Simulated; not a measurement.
# Mg vacancy in MgAl₂C₂: how the atoms around it move

A Mg vacancy in MgAl₂C₂, a crystal with space group P3̄m1: charge state −2, in a supercell of 89 atoms. The atoms were relaxed with PBEsol.

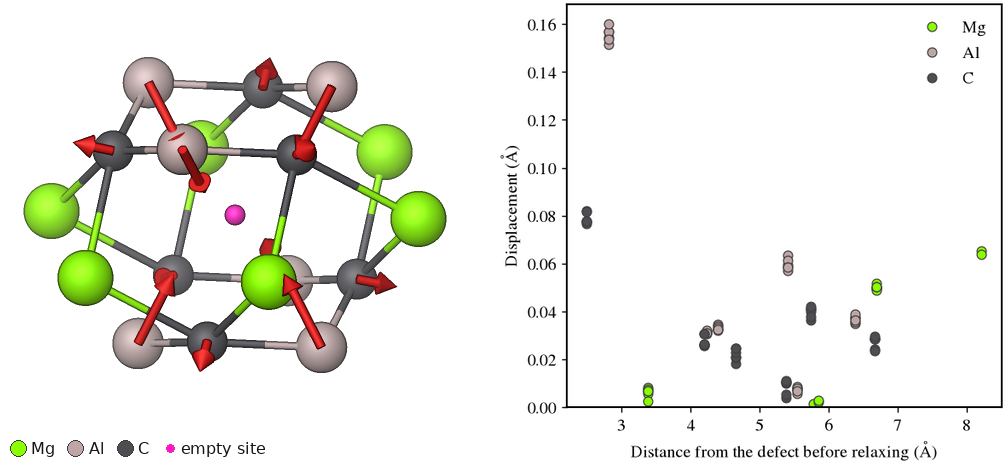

Left: the surroundings of the defect before relaxing, with arrows 9 times as long as the displacements. Right: how far each atom moves.

The nearest neighbours of the empty site are six C. Their distance from it grows from 2.49 to 2.57 Å on average. Six Al from farther out come as near as that, 2.65–2.66 Å away. The largest displacement is 0.16 Å; beyond 5.1 Å, half the shortest distance between a defect and its periodic image, no atom moves by more than 0.07 Å.

Cost of the run (relaxation of atoms, PBEsol, Mg17Al36C36, 89 atoms, charge -2, k-mesh 1×1×1, cutoff 420 eV): 53 s of wall time on 8 threads of Arm Neoverse V1, shared host.
